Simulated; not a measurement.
# The crystal structure of LaPtSi

LaPtSi, tetragonal, space group I4₁md (No. 109), with a = 4.312 Å and c = 14.735 Å. The picture shows the structure after relaxing cell and atoms with RPBE.

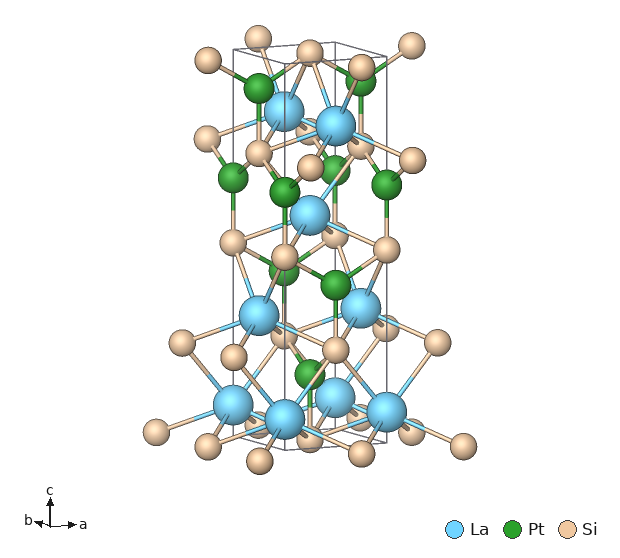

The frame is the conventional cell. Atoms beyond the cell are drawn where they complete the neighbours of those inside.

## Read from the plot

1. By how many Si atoms is La surrounded, and in which shape?
2. By how many Si atoms is Pt surrounded, and in which shape?

## Answers

1. Six Si, at the corners of a trigonal prism, 3.27–3.30 Å away.
2. Three Si, in a flat triangle, 2.47 Å away.

Measured cost: 50 s on 8 threads of Arm Neoverse V2, shared host (cell relaxation, RPBE, LaSiPt, 6 atoms, k-mesh 10×10×10, cutoff 420 eV).
